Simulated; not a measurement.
# AlNaH (doublet): PBE, BLYP, r2SCAN, B97M-V, PBE0, B3LYP, wB97M-V, B2PLYP over vertical spin and charge gaps, def2-QZVPP

How well do these functionals follow the top wave-function level for AlNaH (doublet) over vertical spin and charge gaps?

The runs use an electronic-structure code, Gaussian basis; def2-QZVPP, all electrons in the functionals, frozen cores in the correlation of double hybrids and RPA.

Plan: PBE, BLYP, r2SCAN, B97M-V, PBE0, B3LYP, wB97M-V, B2PLYP, at charge 0, doublet; charge 0, quartet; charge 1, singlet; charge 1, triplet.

2 further runs of the same task are left out: 2 set aside as unsound or not needed.

**1. What is computed**

The geometry is a PBE0/def2-TZVP stationary point (not a proven minimum).

3 atoms, charge 0, spin multiplicity 2.

Atoms are counted from 1 here; the program's logs count them from 0.

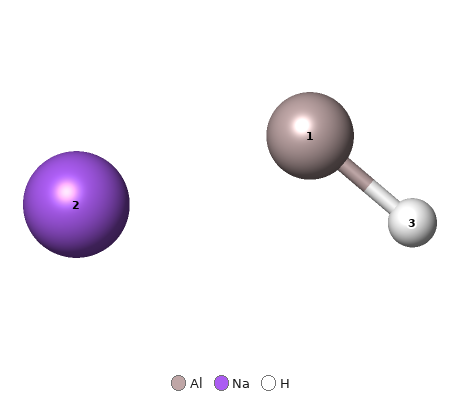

The geometry (aluminium light grey, sodium purple, hydrogen white); atoms are numbered from 1 in the order of the file.

No dispersion term is added; B97M-V, wB97M-V hold VV10 nonlocal correlation. B3LYP takes the VWN-RPA correlation.

The geometry shown and the zero of energy belong to the point charge 0, doublet. The yardstick, UCCSD(T), and other wave-function levels (R restricted, U unrestricted, valence and pair active spaces) come from earlier runs.

**2. PBE, charge 0, doublet**

in.yaml

```yaml
crystal:
  periodic: [false, false, false]
  atoms:
    - {symbol: Al, position_ang: [0.000000, -0.097406, 1.320837]}
    - {symbol: Na, position_ang: [0.000000, 0.060651, -1.650695]}
    - {symbol: H, position_ang: [0.000000, 1.224099, 2.292676]}
basis:
  gaussian: {orbitals: "def2-QZVPP.json"}
magnetization: {spin_polarized: true, initial_magnetization: 1}
hamiltonian: {xc: {name: PBE}}
output: {orbitals: {seedname: orbitals}}
```

On the command line:

```console
dft run in.yaml --threads 1 --pin off --events-out ev --progress --plain --max-ram 2393MiB
```

What it wrote, cut to the lines that bear on the results:

```text
Functional definition: PBE
  name "PBE"
  cite "Perdew, Burke & Ernzerhof, Phys. Rev. Lett. 77, 3865 (1996) doi:10.1103/PhysRevLett.77.3865"
  parent pbe
[...]
755 factors; their error is unknown
[...]
mean field -11021.61329784 eV, -405.0368179778 hartree, gradient 4.1e-5 eV, S^2 0.757912; 6 other end points of the search recorded, 0 dependent functions left out
reference -11021.61335331 eV, -405.0368200162 hartree; 13, 12 occupied and 145, 146 virtual orbitals, 755 factors
Total energy: -11021.61335331 eV, -405.0368200162 hartree
```

Run time: 20 s. Hardware: 1 thread of Arm Neoverse N1, shared host; peak memory 0.27 GiB.

From the report: ⟨S²⟩ of the determinant 0.758 (pure doublet: 0.75).

**3. PBE, charge 0, quartet**

in.yaml: that of step 2 with these lines changed.

```diff
@@ -8,3 +8,3 @@
   gaussian: {orbitals: "def2-QZVPP.json"}
-magnetization: {spin_polarized: true, initial_magnetization: 1}
+magnetization: {spin_polarized: true, initial_magnetization: 3}
 hamiltonian: {xc: {name: PBE}}
```

Same command.

What it wrote, cut to the lines that bear on the results:

```text
Functional definition: PBE
  name "PBE"
  cite "Perdew, Burke & Ernzerhof, Phys. Rev. Lett. 77, 3865 (1996) doi:10.1103/PhysRevLett.77.3865"
  parent pbe
[...]
755 factors; their error is unknown
[...]
mean field -11019.86322193 eV, -404.9725038744 hartree, gradient 1.9e-5 eV, S^2 3.751175; 5 other end points of the search recorded, 0 dependent functions left out
reference -11019.86328175 eV, -404.9725060729 hartree; 14, 11 occupied and 144, 147 virtual orbitals, 755 factors
Total energy: -11019.86328175 eV, -404.9725060729 hartree
```

It took 20 s on 1 thread of Arm Neoverse N1, shared host; peak memory 0.29 GiB.

From the report: ⟨S²⟩ of the determinant 3.751 (pure quartet: 3.75).

From charge 0, doublet: +1.750 eV.

**4. PBE, charge 1, singlet**

in.yaml: that of step 3 with these lines changed.

```diff
@@ -8,3 +8,4 @@
   gaussian: {orbitals: "def2-QZVPP.json"}
-magnetization: {spin_polarized: true, initial_magnetization: 3}
+total_charge: 1
+magnetization: {spin_polarized: true, initial_magnetization: 0}
 hamiltonian: {xc: {name: PBE}}
```

Launched as before.

What it wrote, cut to the lines that bear on the results:

```text
Functional definition: PBE
  name "PBE"
  cite "Perdew, Burke & Ernzerhof, Phys. Rev. Lett. 77, 3865 (1996) doi:10.1103/PhysRevLett.77.3865"
  parent pbe
[...]
755 factors; their error is unknown
[...]
mean field -11016.19224801 eV, -404.8375980712 hartree, gradient 1.5e-5 eV, S^2 0.000000; 2 other end points of the search recorded, 0 dependent functions left out
reference -11016.19229607 eV, -404.8375998372 hartree; 12, 12 occupied and 146, 146 virtual orbitals, 755 factors
Total energy: -11016.19229607 eV, -404.8375998372 hartree
```

Wall time 9.5 s (1 thread of Arm Neoverse N1, shared host); peak memory 0.26 GiB.

From the report: ⟨S²⟩ of the determinant 0.000 (pure singlet: 0.00).

From charge 0, doublet: +5.421 eV.

**5. PBE, charge 1, triplet**

in.yaml: that of step 4 with these lines changed.

```diff
@@ -9,3 +9,3 @@
 total_charge: 1
-magnetization: {spin_polarized: true, initial_magnetization: 0}
+magnetization: {spin_polarized: true, initial_magnetization: 2}
 hamiltonian: {xc: {name: PBE}}
```

Same command.

What it wrote, cut to the lines that bear on the results:

```text
Functional definition: PBE
  name "PBE"
  cite "Perdew, Burke & Ernzerhof, Phys. Rev. Lett. 77, 3865 (1996) doi:10.1103/PhysRevLett.77.3865"
  parent pbe
[...]
755 factors; their error is unknown
[...]
mean field -11014.52599730 eV, -404.7763644870 hartree, gradient 2.3e-5 eV, S^2 2.003499; 4 other end points of the search recorded, 0 dependent functions left out
reference -11014.52606174 eV, -404.7763668549 hartree; 13, 11 occupied and 145, 147 virtual orbitals, 755 factors
Total energy: -11014.52606174 eV, -404.7763668549 hartree
```

Wall time 16 s (1 thread of Arm Neoverse N1, shared host); peak memory 0.28 GiB.

From the report: ⟨S²⟩ of the determinant 2.003 (pure triplet: 2.00).

From charge 0, doublet: +7.087 eV.

**6. BLYP, charge 0, doublet**

in.yaml: that of step 5 with these lines changed.

```diff
@@ -8,5 +8,3 @@
   gaussian: {orbitals: "def2-QZVPP.json"}
-total_charge: 1
-magnetization: {spin_polarized: true, initial_magnetization: 2}
-hamiltonian: {xc: {name: PBE}}
-output: {orbitals: {seedname: orbitals}}
+magnetization: {spin_polarized: true, initial_magnetization: 1}
+hamiltonian: {xc: {name: BLYP}}
```

The command is unchanged.

What it wrote, cut to the lines that bear on the results:

```text
Functional definition: BLYP
  name "BLYP"
  cite "Becke, Phys. Rev. A 38, 3098 (1988) doi:10.1103/PhysRevA.38.3098"
  cite "Lee, Yang & Parr, Phys. Rev. B 37, 785 (1988) doi:10.1103/PhysRevB.37.785"
[...]
755 factors; their error is unknown
[...]
mean field -11028.72755436 eV, -405.2982620829 hartree, gradient 3.4e-5 eV, S^2 0.755048; 5 other end points of the search recorded, 0 dependent functions left out
reference -11028.72785105 eV, -405.2982729859 hartree; 13, 12 occupied and 145, 146 virtual orbitals, 755 factors
Total energy: -11028.72785105 eV, -405.2982729859 hartree
```

Run time: 21 s. Hardware: 1 thread of Arm Neoverse N1, shared host; peak memory 0.27 GiB.

From the report: ⟨S²⟩ of the determinant 0.755 (pure doublet: 0.75).

**7. BLYP, charge 0, quartet**

in.yaml: that of step 6 with these lines changed.

```diff
@@ -8,3 +8,3 @@
   gaussian: {orbitals: "def2-QZVPP.json"}
-magnetization: {spin_polarized: true, initial_magnetization: 1}
+magnetization: {spin_polarized: true, initial_magnetization: 3}
 hamiltonian: {xc: {name: BLYP}}
```

The command is unchanged.

What it wrote, cut to the lines that bear on the results:

```text
Functional definition: BLYP
  name "BLYP"
  cite "Becke, Phys. Rev. A 38, 3098 (1988) doi:10.1103/PhysRevA.38.3098"
  cite "Lee, Yang & Parr, Phys. Rev. B 37, 785 (1988) doi:10.1103/PhysRevB.37.785"
[...]
755 factors; their error is unknown
[...]
mean field -11026.70876845 eV, -405.2240730691 hartree, gradient 5.5e-6 eV, S^2 3.751866; 5 other end points of the search recorded, 0 dependent functions left out
reference -11026.70906480 eV, -405.2240839596 hartree; 14, 11 occupied and 144, 147 virtual orbitals, 755 factors
Total energy: -11026.70906480 eV, -405.2240839596 hartree
```

Wall time 21 s (1 thread of Arm Neoverse N1, shared host); peak memory 0.29 GiB.

From the report: ⟨S²⟩ of the determinant 3.752 (pure quartet: 3.75).

From charge 0, doublet: +2.019 eV.

**8. BLYP, charge 1, singlet**

in.yaml: that of step 7 with these lines changed.

```diff
@@ -8,3 +8,4 @@
   gaussian: {orbitals: "def2-QZVPP.json"}
-magnetization: {spin_polarized: true, initial_magnetization: 3}
+total_charge: 1
+magnetization: {spin_polarized: true, initial_magnetization: 0}
 hamiltonian: {xc: {name: BLYP}}
```

The command is unchanged.

What it wrote, cut to the lines that bear on the results:

```text
Functional definition: BLYP
  name "BLYP"
  cite "Becke, Phys. Rev. A 38, 3098 (1988) doi:10.1103/PhysRevA.38.3098"
  cite "Lee, Yang & Parr, Phys. Rev. B 37, 785 (1988) doi:10.1103/PhysRevB.37.785"
[...]
755 factors; their error is unknown
[...]
mean field -11023.43715421 eV, -405.1038434632 hartree, gradient 7.0e-5 eV, S^2 0.000000; 1 other end points of the search recorded, 0 dependent functions left out
reference -11023.43748402 eV, -405.1038555836 hartree; 12, 12 occupied and 146, 146 virtual orbitals, 755 factors
Total energy: -11023.43748402 eV, -405.1038555836 hartree
```

Run time: 10 s. Hardware: 1 thread of Arm Neoverse N1, shared host; peak memory 0.26 GiB.

From the report: ⟨S²⟩ of the determinant 0.000 (pure singlet: 0.00).

From charge 0, doublet: +5.290 eV.

**9. BLYP, charge 1, triplet**

in.yaml: that of step 8 with these lines changed.

```diff
@@ -9,3 +9,3 @@
 total_charge: 1
-magnetization: {spin_polarized: true, initial_magnetization: 0}
+magnetization: {spin_polarized: true, initial_magnetization: 2}
 hamiltonian: {xc: {name: BLYP}}
```

Same command.

What it wrote, cut to the lines that bear on the results:

```text
Functional definition: BLYP
  name "BLYP"
  cite "Becke, Phys. Rev. A 38, 3098 (1988) doi:10.1103/PhysRevA.38.3098"
  cite "Lee, Yang & Parr, Phys. Rev. B 37, 785 (1988) doi:10.1103/PhysRevB.37.785"
[...]
755 factors; their error is unknown
[...]
mean field -11021.61463449 eV, -405.0368670989 hartree, gradient 1.0e-5 eV, S^2 2.004174; 4 other end points of the search recorded, 0 dependent functions left out
reference -11021.61498005 eV, -405.0368797980 hartree; 13, 11 occupied and 145, 147 virtual orbitals, 755 factors
Total energy: -11021.61498005 eV, -405.0368797980 hartree
```

Wall time 18 s (1 thread of Arm Neoverse N1, shared host); peak memory 0.27 GiB.

From the report: ⟨S²⟩ of the determinant 2.004 (pure triplet: 2.00).

From charge 0, doublet: +7.113 eV.

**10. r2SCAN, charge 0, doublet**

in.yaml: that of step 9 with these lines changed.

```diff
@@ -8,4 +8,3 @@
   gaussian: {orbitals: "def2-QZVPP.json"}
-total_charge: 1
-magnetization: {spin_polarized: true, initial_magnetization: 2}
-hamiltonian: {xc: {name: BLYP}}
+magnetization: {spin_polarized: true, initial_magnetization: 1}
+hamiltonian: {xc: {name: r2SCAN}}
```

Same command.

What it wrote, cut to the lines that bear on the results:

```text
Functional definition: r2SCAN
  name "r2SCAN"
  cite "Furness, Kaplan, Ning, Perdew & Sun, J. Phys. Chem. Lett. 11, 8208 (2020) doi:10.1021/acs.jpclett.0c02405"
  cite "Furness, Kaplan, Ning, Perdew & Sun, J. Phys. Chem. Lett. 11, 9248 (2020) doi:10.1021/acs.jpclett.0c03077"
  parent r2scan
[...]
755 factors; their error is unknown
[...]
mean field -11026.78208197 eV, -405.2267672911 hartree, gradient 6.7e-6 eV, S^2 0.770822; 6 other end points of the search recorded, 0 dependent functions left out
reference -11026.78211584 eV, -405.2267685359 hartree; 13, 12 occupied and 145, 146 virtual orbitals, 755 factors
Total energy: -11026.78211584 eV, -405.2267685359 hartree
```

It took 58 s on 1 thread of Arm Neoverse N1, shared host; peak memory 0.34 GiB.

From the report: ⟨S²⟩ of the determinant 0.771 (pure doublet: 0.75).

**11. r2SCAN, charge 0, quartet**

in.yaml: that of step 10 with these lines changed.

```diff
@@ -8,3 +8,3 @@
   gaussian: {orbitals: "def2-QZVPP.json"}
-magnetization: {spin_polarized: true, initial_magnetization: 1}
+magnetization: {spin_polarized: true, initial_magnetization: 3}
 hamiltonian: {xc: {name: r2SCAN}}
```

Same command.

What it wrote, cut to the lines that bear on the results:

```text
Functional definition: r2SCAN
  name "r2SCAN"
  cite "Furness, Kaplan, Ning, Perdew & Sun, J. Phys. Chem. Lett. 11, 8208 (2020) doi:10.1021/acs.jpclett.0c02405"
  cite "Furness, Kaplan, Ning, Perdew & Sun, J. Phys. Chem. Lett. 11, 9248 (2020) doi:10.1021/acs.jpclett.0c03077"
  parent r2scan
[...]
755 factors; their error is unknown
[...]
mean field -11025.25043806 eV, -405.1704804155 hartree, gradient 4.3e-5 eV, S^2 3.752358; 5 other end points of the search recorded, 0 dependent functions left out
reference -11025.25047069 eV, -405.1704816147 hartree; 14, 11 occupied and 144, 147 virtual orbitals, 755 factors
Total energy: -11025.25047069 eV, -405.1704816147 hartree
```

Run time: 33 s. Hardware: 1 thread of Arm Neoverse N1, shared host; peak memory 0.32 GiB.

From the report: ⟨S²⟩ of the determinant 3.752 (pure quartet: 3.75).

From charge 0, doublet: +1.532 eV.

**12. r2SCAN, charge 1, singlet**

in.yaml: that of step 11 with these lines changed.

```diff
@@ -8,3 +8,4 @@
   gaussian: {orbitals: "def2-QZVPP.json"}
-magnetization: {spin_polarized: true, initial_magnetization: 3}
+total_charge: 1
+magnetization: {spin_polarized: true, initial_magnetization: 0}
 hamiltonian: {xc: {name: r2SCAN}}
```

Same command.

What it wrote, cut to the lines that bear on the results:

```text
Functional definition: r2SCAN
  name "r2SCAN"
  cite "Furness, Kaplan, Ning, Perdew & Sun, J. Phys. Chem. Lett. 11, 8208 (2020) doi:10.1021/acs.jpclett.0c02405"
  cite "Furness, Kaplan, Ning, Perdew & Sun, J. Phys. Chem. Lett. 11, 9248 (2020) doi:10.1021/acs.jpclett.0c03077"
  parent r2scan
[...]
755 factors; their error is unknown
[...]
mean field -11021.41213923 eV, -405.0294255352 hartree, gradient 8.1e-6 eV, S^2 0.000000; 2 other end points of the search recorded, 0 dependent functions left out
reference -11021.41215823 eV, -405.0294262336 hartree; 12, 12 occupied and 146, 146 virtual orbitals, 755 factors
Total energy: -11021.41215823 eV, -405.0294262336 hartree
```

It took 32 s on 1 thread of Arm Neoverse N1, shared host; peak memory 0.33 GiB.

From the report: ⟨S²⟩ of the determinant 0.000 (pure singlet: 0.00).

From charge 0, doublet: +5.370 eV.

**13. r2SCAN, charge 1, triplet**

in.yaml: that of step 12 with these lines changed.

```diff
@@ -9,3 +9,3 @@
 total_charge: 1
-magnetization: {spin_polarized: true, initial_magnetization: 0}
+magnetization: {spin_polarized: true, initial_magnetization: 2}
 hamiltonian: {xc: {name: r2SCAN}}
```

Launched as before.

What it wrote, cut to the lines that bear on the results:

```text
Functional definition: r2SCAN
  name "r2SCAN"
  cite "Furness, Kaplan, Ning, Perdew & Sun, J. Phys. Chem. Lett. 11, 8208 (2020) doi:10.1021/acs.jpclett.0c02405"
  cite "Furness, Kaplan, Ning, Perdew & Sun, J. Phys. Chem. Lett. 11, 9248 (2020) doi:10.1021/acs.jpclett.0c03077"
  parent r2scan
[...]
755 factors; their error is unknown
[...]
mean field -11019.91323305 eV, -404.9743417490 hartree, gradient 6.1e-6 eV, S^2 2.007879; 4 other end points of the search recorded, 0 dependent functions left out
reference -11019.91325712 eV, -404.9743426336 hartree; 13, 11 occupied and 145, 147 virtual orbitals, 755 factors
Total energy: -11019.91325712 eV, -404.9743426336 hartree
```

It took 32 s on 1 thread of Arm Neoverse N1, shared host; peak memory 0.32 GiB.

From the report: ⟨S²⟩ of the determinant 2.008 (pure triplet: 2.00).

From charge 0, doublet: +6.869 eV.

[end of part 1 of 3]
